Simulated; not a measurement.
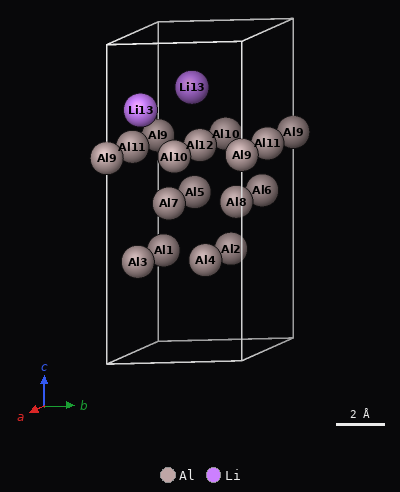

*The structure as given in the input (spheres-only view of the cell of the calculation, with the vacuum cut short, seen slightly off an axis; atoms are numbered from 1 in the order of the input). An atom can appear more than once, as a periodic image.*

Geometry relaxation of LiAl12 (part 1 of 2)

The run: geometry relaxation of LiAl12 (slab, 13 atoms in the cell). Method and program: DFT PBE, scalar-relativistic, plane waves, PAW, no spin polarisation.

The structure derives from an entry of the Crystallography Open Database. The input holds or restrains some coordinates. Forces given for the steps count only the free coordinates. Figures and captions count atoms from 1; the log counts them from 0 in places.

Input file
```yaml
crystal:
  lattice:
    - [5.7143028096, 0.0, 0.0]
    - [-2.8571514048, 4.948731398, 0.0]
    - [0.0, 0.0, 20.1016425062]
  atoms:
    - { symbol: Al, position: [0.3333333333, 0.1666666667, 0.1989887144] }
    - { symbol: Al, position: [0.3333333333, 0.6666666667, 0.1989887144] }
    - { symbol: Al, position: [0.8333333333, 0.1666666667, 0.1989887144] }
    - { symbol: Al, position: [0.8333333333, 0.6666666667, 0.1989887144] }
    - { symbol: Al, position: [0.1666666667, 0.3333333333, 0.3134533093] }
    - { symbol: Al, position: [0.1666666667, 0.8333333333, 0.3134533093] }
    - { symbol: Al, position: [0.6666666667, 0.3333333333, 0.3134533093] }
    - { symbol: Al, position: [0.6666666667, 0.8333333333, 0.3134533093] }
    - { symbol: Al, position: [0.0, 0.0, 0.427907446] }
    - { symbol: Al, position: [0.0, 0.5, 0.427907446] }
    - { symbol: Al, position: [0.5, 0.0, 0.427907446] }
    - { symbol: Al, position: [0.5, 0.5, 0.427907446] }
    - { symbol: Li, position: [0.0, 0.25, 0.5281265374] }
basis:
  ecutwfc: 420
kpoints:
  mp_grid: { grid: [6, 6, 1] }
hamiltonian:
  xc: pbe
scf:
  occupations: { method: gaussian, width: 0.1 }
output:
  forces: true
  eigenvalues: true
  write_density: true
  write_potential: true
  elf: true
  volumetric_format: npy
relax:
  adjacent_minimum: "off"
  f_tol: 0.025
  max_steps: 16
  constraints:
    - { sites: [0, 1, 2, 3, 4, 5, 6, 7, 8, 9, 10, 11] }
    - { sites: [12], fix: xy }
efield:
  axis: 3
  dipole_correction: true
  ramp_width: 0.04
```

Hardware: 4 threads of Intel Xeon @ 2.50GHz (Skylake/Cascade Lake), 64 GiB of memory available, shared host.

Command:
```bash
dft run input.yaml --threads 4 --pin off --max-ram 12288MiB --backend cpu --events-out ev --progress --plain --runs-dir out
```

Log
```
Engine: dft, x86_64-unknown-linux-gnu
Pseudopotentials: kind: paw
Pseudopotential: Al, paw, valence charge 3, recommended cutoff 420 eV (normal), Al.paw
Pseudopotential: Li, paw, valence charge 3, recommended cutoff 420 eV (normal), Li.paw
Functional definition: PBE
  parameter kappa = 0.804
  parameter beta = 0.06672455060314922
  exchange = pbe_x(kappa = kappa, mu = beta*pi^2/3)
  correlation = pbe_c(beta = beta)
Crystal: 13 atoms, lattice volume = 568.445 Å³
Basis set: ecut = 420 eV, 11155 PW (Γ), exchange–correlation on 80×80×270 points (8 copies of the dense FFT grid, shifted against one another)
Bands: 33, of which v1, the nominal top of the filled ones, is band 20 counted from 1 (19 counted from 0)
Symmetry: 2 space group operations
Space group: Cm (ITA 8), of the structure as read, at distance tolerance 8.3e-5 Å
k-points: 13 of 36 (time reversal used)
Non-local potential: Al, projectors of the file, l = 0: 2, l = 1: 2, l = 2: 1
Non-local potential: Li, projectors of the file, l = 0: 3, l = 1: 2, l = 2: 1
PAW form: soft (Blöchl's): semilocal exchange-correlation on the pseudo side does not see the compensation charge
PAW one-centre angular grid: Al, 110 points (default); XC on 64 Gauss nodes
PAW one-centre angular grid: Li, 110 points (default); XC on 64 Gauss nodes
Initial density: superposition of atomic densities (neutral atoms: chi_scale 0, normalization atom), corrected by the library's trained network
Initial wavefunctions: pseudopotential atomic-orbital guess
Functional: x = pbe(κ = 0.804, μ = 0.2195149727645171), c = pbe(β = 0.06672455060314922)
SCF iter   1: F=—  HF=-6651.706133 eV  |F-HF|=—  |Δ(HF+E_count)|=         —  Δρ=1.62e-3  dr2=1.45e-1  ethr=1.77e-3  p=0.300 e·Å  D=9.54e-2 V/Å  ΔV_dip=-1.92 eV  dr2_dipole=6.05e-2  V_vac-E_F(+/−)=2.16/4.08 eV  ⟨swp⟩=16.9  Hψ=3532  notcnv=0
efield: sawtooth ramp at fractional position 0.8436 (placed from the atoms, in the widest stretch of the axis that holds none; the zero of the levels goes with the place), width 0.0400; the density the first Hamiltonian is built on has a dipole p = 0.300 e·Å; the dipole correction subtracts the counter field D = 9.54e-2 V/Å, which shifts the + side's vacuum level by -1.92 eV against the − side's; the planar-averaged density in the ramp window peaks in size at 9.4e-5 e/Å³
preconditioner: auto → LDOS  [metal: Δε(μ)=0.010 eV  Ē_g=6.002 eV  σ=0.100 eV  W_gap=0.06  n_scr=52 (ndim 8)  ℏωp=9.5 eV  f_vac=0.489  D(μ)=6.87/eV (n_scr^D=38)  β→1.0]
SCF iter   2: F=—  HF=-6651.698762 eV  |F-HF|=—  |Δ(HF+E_count)|=   7.37e-3  Δρ=6.05e-4  dr2=2.35e-2  ethr=3.73e-4  p=0.303 e·Å  D=9.64e-2 V/Å  ΔV_dip=-1.94 eV  dr2_dipole=9.01e-3  V_vac-E_F(+/−)=2.12/4.06 eV  ⟨swp⟩=2.6  Hψ=727  notcnv=0  defer=41
SCF iter   3: F=—  HF=-6651.700006 eV  |F-HF|=—  |Δ(HF+E_count)|=   1.24e-3  Δρ=4.67e-4  dr2=8.56e-3  ethr=6.02e-5  p=0.299 e·Å  D=9.53e-2 V/Å  ΔV_dip=-1.92 eV  dr2_dipole=3.30e-4  V_vac-E_F(+/−)=2.09/4.01 eV  ⟨swp⟩=2.5  Hψ=624  notcnv=0  defer=41
SCF iter   4: F=—  HF=-6651.698971 eV  |F-HF|=—  |Δ(HF+E_count)|=   1.04e-3  Δρ=1.05e-4  dr2=3.11e-4  ethr=2.19e-5  p=0.299 e·Å  D=9.51e-2 V/Å  ΔV_dip=-1.91 eV  dr2_dipole=3.98e-5  V_vac-E_F(+/−)=2.08/3.99 eV  ⟨swp⟩=2.5  Hψ=617  notcnv=0  defer=41
SCF iter   5: F=—  HF=-6651.699015 eV  |F-HF|=—  |Δ(HF+E_count)|=   4.40e-5  Δρ=3.16e-5  dr2=3.55e-5  ethr=7.98e-7  p=0.299 e·Å  D=9.52e-2 V/Å  ΔV_dip=-1.91 eV  dr2_dipole=1.59e-6  V_vac-E_F(+/−)=2.06/3.98 eV  ⟨swp⟩=2.5  Hψ=670  notcnv=0  defer=38
SCF iter   6: F=-6651.699018 eV  HF=-6651.699019 eV  |F-HF|=1.39e-6  |Δ(HF+E_count)|=   3.91e-6  Δρ=1.32e-5  dr2=3.82e-6  ethr=4.01e-8  p=0.299 e·Å  D=9.53e-2 V/Å  ΔV_dip=-1.92 eV  dr2_dipole=1.38e-7  V_vac-E_F(+/−)=2.06/3.97 eV  ⟨swp⟩=44.0  Hψ=5423  notcnv=0
SCF 1 converged in 6 iterations: F = -6651.699018 eV  dr2 = 3.82e-6
  greatest PAW one-centre occupation: 1.000 electrons in one spin orbital (limit 2), on the Li atom at site 12 (counted from 0), in its partial waves of l = 0
relax step   1: F+E_penalty+E_count = -6651.69901763 eV  Δ(F+E_penalty+E_count) = +0.000e0 eV  max|allowed force component| = 5.461e-1 eV/Å  Δτ_max = 0.0000 Å  (6 SCF iters, dr2 threshold 1.56e-5 eV, accepted)
Initial density: handed on by an earlier stage of this run
Initial wavefunctions: those handed on with the density
iter 1 solved again at ethr=1.57e-4 eV; its pass at ethr=3.10e-3 eV (dr2=6.13e-2 eV) is discarded
SCF iter   1: F=—  HF=-6651.748989 eV  |F-HF|=—  |Δ(HF+E_count)|=         —  Δρ=1.44e-3  dr2=5.13e-2  ethr=1.57e-4  p=0.299 e·Å  D=9.53e-2 V/Å  ΔV_dip=-1.92 eV  dr2_dipole=1.13e-3  V_vac-E_F(+/−)=2.05/3.96 eV  ⟨swp⟩=1.2  Hψ=1593  notcnv=0  defer=42
efield: sawtooth ramp at fractional position 0.8436 (handed on by an earlier solve), width 0.0400; the density the first Hamiltonian is built on has a dipole p = 0.299 e·Å; the dipole correction subtracts the counter field D = 9.53e-2 V/Å, which shifts the + side's vacuum level by -1.92 eV against the − side's; the planar-averaged density in the ramp window peaks in size at 7.9e-6 e/Å³
preconditioner: auto → LDOS  [metal: Δε(μ)=0.072 eV  Ē_g=5.951 eV  σ=0.100 eV  W_gap=0.39  n_scr=52 (ndim 8)  ℏωp=9.5 eV  f_vac=0.484  D(μ)=7.49/eV (n_scr^D=38)  β→1.0]
SCF iter   2: F=—  HF=-6651.741708 eV  |F-HF|=—  |Δ(HF+E_count)|=   7.28e-3  Δρ=5.21e-4  dr2=6.28e-3  ethr=1.32e-4  p=0.291 e·Å  D=9.25e-2 V/Å  ΔV_dip=-1.86 eV  dr2_dipole=7.61e-4  V_vac-E_F(+/−)=2.14/4.00 eV  ⟨swp⟩=2.4  Hψ=645  notcnv=0  defer=42
SCF iter   3: F=—  HF=-6651.742144 eV  |F-HF|=—  |Δ(HF+E_count)|=   4.36e-4  Δρ=2.55e-4  dr2=1.17e-3  ethr=1.61e-5  p=0.292 e·Å  D=9.28e-2 V/Å  ΔV_dip=-1.87 eV  dr2_dipole=6.25e-5  V_vac-E_F(+/−)=2.14/4.00 eV  ⟨swp⟩=2.1  Hψ=712  notcnv=0  defer=49
SCF iter   4: F=—  HF=-6651.741994 eV  |F-HF|=—  |Δ(HF+E_count)|=   1.50e-4  Δρ=5.42e-5  dr2=6.04e-5  ethr=2.99e-6  p=0.291 e·Å  D=9.27e-2 V/Å  ΔV_dip=-1.86 eV  dr2_dipole=4.48e-9  V_vac-E_F(+/−)=2.14/4.01 eV  ⟨swp⟩=2.1  Hψ=612  notcnv=0  defer=49
SCF iter   5: F=-6651.742002 eV  HF=-6651.742010 eV  |F-HF|=8.18e-6  |Δ(HF+E_count)|=   1.55e-5  Δρ=1.68e-5  dr2=1.13e-5  ethr=4.78e-8  p=0.291 e·Å  D=9.27e-2 V/Å  ΔV_dip=-1.86 eV  dr2_dipole=2.94e-6  V_vac-E_F(+/−)=2.14/4.01 eV  ⟨swp⟩=34.6  Hψ=5257  notcnv=0
WARN: efield: at this solve's end the planar-averaged density reaches 1.40e-5 e/Å³ inside the ramp window [0.7938, 0.9333] (bound 1e-5 e/Å³); the window's nearer edge stands 5.19 Å from this solve's nearest atom along the axis. Its work functions, free energy, forces, stress, dipole, levels and responses can be off, and this figure does not tell by how much. A short vacuum, a low `basis.ecutwfc` or `basis.ecutrho_ratio` and negative occupations (`scf.occupations.method`) can put density there. See the manual's quickstart, § The vacuum guard
SCF 2 converged in 5 iterations: F = -6651.742002 eV  dr2 = 1.13e-5
relax step   2: F+E_penalty+E_count = -6651.74200158 eV  Δ(F+E_penalty+E_count) = -4.298e-2 eV  max|allowed force component| = 5.295e-2 eV/Å  Δτ_max = 0.1515 Å  (5 SCF iters, dr2 threshold 1.86e-5 eV, accepted)
SCF iter   1: F=—  HF=-6651.742628 eV  |F-HF|=—  |Δ(HF+E_count)|=         —  Δρ=2.09e-4  dr2=1.02e-3  ethr=2.92e-5  p=0.291 e·Å  D=9.27e-2 V/Å  ΔV_dip=-1.86 eV  dr2_dipole=9.98e-6  V_vac-E_F(+/−)=2.14/4.01 eV  ⟨swp⟩=2.0  Hψ=887  notcnv=0  defer=30
efield: sawtooth ramp at fractional position 0.8436 (handed on by an earlier solve), width 0.0400; the density the first Hamiltonian is built on has a dipole p = 0.291 e·Å; the dipole correction subtracts the counter field D = 9.27e-2 V/Å, which shifts the + side's vacuum level by -1.86 eV against the − side's; the planar-averaged density in the ramp window peaks in size at 1.4e-5 e/Å³
preconditioner: auto → LDOS  [metal: Δε(μ)=0.075 eV  Ē_g=5.963 eV  σ=0.100 eV  W_gap=0.40  n_scr=52 (ndim 8)  ℏωp=9.5 eV  f_vac=0.482  D(μ)=7.59/eV (n_scr^D=38)  β→1.0]
SCF iter   2: F=—  HF=-6651.742493 eV  |F-HF|=—  |Δ(HF+E_count)|=   1.35e-4  Δρ=7.85e-5  dr2=1.54e-4  ethr=2.62e-6  p=0.290 e·Å  D=9.24e-2 V/Å  ΔV_dip=-1.86 eV  dr2_dipole=1.73e-6  V_vac-E_F(+/−)=2.15/4.01 eV  ⟨swp⟩=2.5  Hψ=809  notcnv=0  defer=30
SCF iter   3: F=—  HF=-6651.742504 eV  |F-HF|=—  |Δ(HF+E_count)|=   1.16e-5  Δρ=3.91e-5  dr2=3.58e-5  ethr=3.94e-7  p=0.290 e·Å  D=9.24e-2 V/Å  ΔV_dip=-1.86 eV  dr2_dipole=7.78e-6  V_vac-E_F(+/−)=2.15/4.01 eV  ⟨swp⟩=2.1  Hψ=555  notcnv=0  defer=30
SCF iter   4: F=—  HF=-6651.742551 eV  |F-HF|=—  |Δ(HF+E_count)|=   4.62e-5  Δρ=1.03e-5  dr2=3.40e-6  ethr=9.17e-8  p=0.290 e·Å  D=9.24e-2 V/Å  ΔV_dip=-1.86 eV  dr2_dipole=4.46e-7  V_vac-E_F(+/−)=2.16/4.01 eV  ⟨swp⟩=2.4  Hψ=575  notcnv=0  defer=30
SCF iter   5: F=—  HF=-6651.742551 eV  |F-HF|=—  |Δ(HF+E_count)|=   3.25e-7  Δρ=3.99e-6  dr2=9.01e-7  ethr=8.72e-9  p=0.290 e·Å  D=9.23e-2 V/Å  ΔV_dip=-1.86 eV  dr2_dipole=3.12e-7  V_vac-E_F(+/−)=2.16/4.01 eV  ⟨swp⟩=2.5  Hψ=627  notcnv=0  defer=30
SCF iter   6: F=-6651.742551 eV  HF=-6651.742551 eV  |F-HF|=5.76e-8  |Δ(HF+E_count)|=   4.27e-8  Δρ=1.03e-6  dr2=5.95e-8  ethr=2.56e-10  p=0.290 e·Å  D=9.23e-2 V/Å  ΔV_dip=-1.86 eV  dr2_dipole=2.97e-8  V_vac-E_F(+/−)=2.16/4.01 eV  ⟨swp⟩=23.3  Hψ=3815  notcnv=0
WARN: efield: at this solve's end the planar-averaged density reaches 1.50e-5 e/Å³ inside the ramp window [0.7938, 0.9333] (bound 1e-5 e/Å³); the window's nearer edge stands 5.17 Å from this solve's nearest atom along the axis. Its work functions, free energy, forces, stress, dipole, levels and responses can be off, and this figure does not tell by how much. A short vacuum, a low `basis.ecutwfc` or `basis.ecutrho_ratio` and negative occupations (`scf.occupations.method`) can put density there. See the manual's quickstart, § The vacuum guard
SCF 3 converged in 6 iterations: F = -6651.742551 eV  dr2 = 5.95e-8
relax step   3: F+E_penalty+E_count = -6651.74255099 eV  Δ(F+E_penalty+E_count) = -5.494e-4 eV  max|allowed force component| = 5.218e-3 eV/Å  Δτ_max = 0.0226 Å  (6 SCF iters, accepted)
```

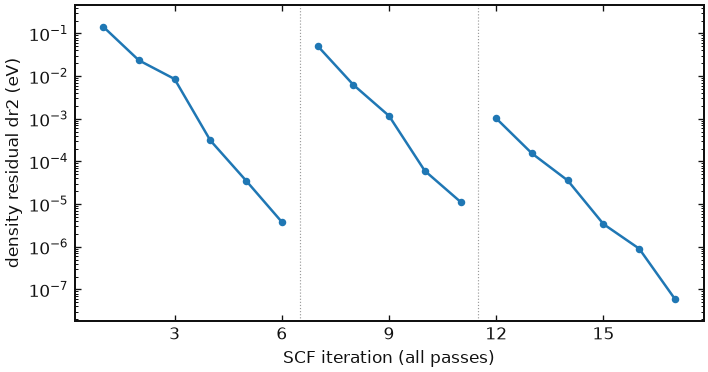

*Convergence of the self-consistent field: density residual dr2 against the SCF iteration. The dotted lines part the SCF passes of the relaxation: geometry steps, rejected trials and re-solves on a re-selected basis.*

The passes take 6, 5 and 6 iterations.

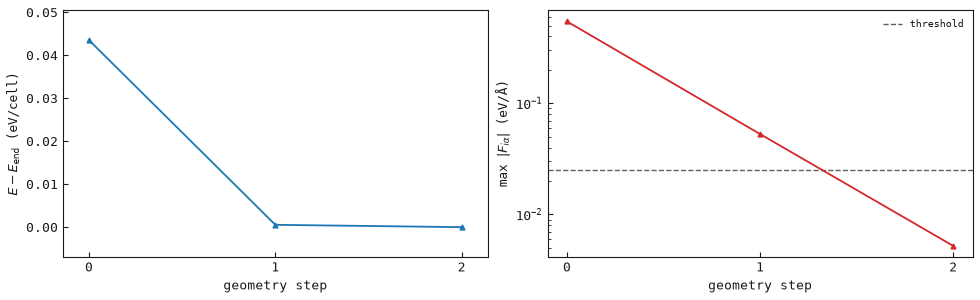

*Progress of the restrained relaxation, step by step (the first geometry is step 0 here and step 1 in the log).*

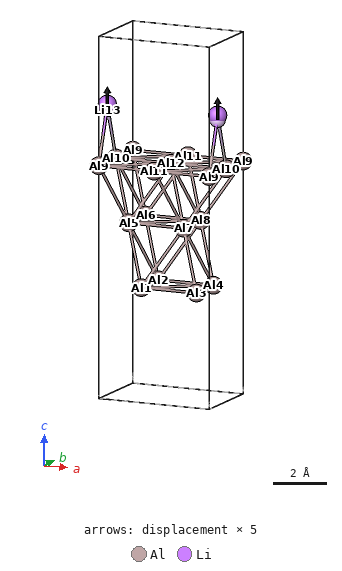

*Start (faint) and end (solid) with the displacements as black arrows, magnified 5 times (ball-and-stick view of the cell of the calculation, with the vacuum cut short, seen slightly off an axis).*

The energy falls by 43.5 meV per cell of the calculation in 2 geometry steps. The largest force component goes from 0.55 to 0.0052 eV/Å. The atom that moves furthest is Li13 (0.17 Å). Al stays in place. The cell doesn't change. Among the contacts that change: Al10–Li13 2.470 → 2.614 Å. Among the angles that change: Al9–Li13–Al10 70.7° → 66.3°. (Atoms are counted from 1 in the order of the input.)

```
WARN: The output density's exchange-correlation potential varies sharply where the density is thin. Do not read a vacuum level from v_tot or v_xc, or from such a field of the output density. On a cell that repeats whose density bears no net charge and no dipole along the vacuum's axis use v_es (v_loc + v_h of the components); under efield.dipole_correction with no amplitude use v_es + v_field, which holds any external_charges[].barrier, or the levels of the report's work_function block, which leave it out; under a non-zero efield.amplitude the vacuum is tilted and has no level; on a cell that repeats and bears such a dipole with no correction it is tilted too, and efield.dipole_correction with no amplitude gives each side of its ramp a level where efield: is served; in a cell that repeats whose density bears a net charge (total_charge, or a fill off its count) it is curved and has none; of a slab under crystal.periodic whose density bears no net charge use v_es, which has a level on each side, short of where the two are joined; of another it falls or rises all the way out and has none; of a slab beside external_charges read slab_vacuum_level instead, which it has where they leave it neutral. The grid or the basis barely resolves most such structure, and the values can differ between equally converged runs; as a rule a tighter scf.convergence.dr2_threshold does not remove it. Where the density itself ripples (under the LDA too) a higher basis.ecutwfc lessens it. The files hold the spikes' plane waves up to the density's cutoff. Files: v_tot_of_output_density and the like, and their columns of v_z.tsv (output.write_potential); v_xc_of_output_density and the like, and their columns of v_comp_z.tsv (output.write_potential_components). Measured: with its Gaussian average of σ = 0.25 Å subtracted twice, the exchange-correlation potential is over 0.1 eV at 7608 of the grid points where the equally averaged density (valence and model cores) is under 1e-3 e/Å³, and 0.848 eV at the most among them, at an averaged density of 1.8e-6 e/Å³. The input density's (outcome.potential() and, of a run that writes arrays, v_tot and v_xc) is over 0.1 eV, so measured, at 7534 points of its own thin density, 1.02 eV at the most. See output.write_potential in the manual, Limitations
SCF converged after 6 iterations
Free energy (F): -6651.742551 eV
Harris-Foulkes:  -6651.742551 eV  (|F-HF|=5.76e-8)
Internal energy: -6651.704587 eV  (E = F + TS)
E sigma→0 (E₀):  -6651.723569 eV
Entropy (-TS):   -0.037964 eV (-2.920 meV/atom)
```
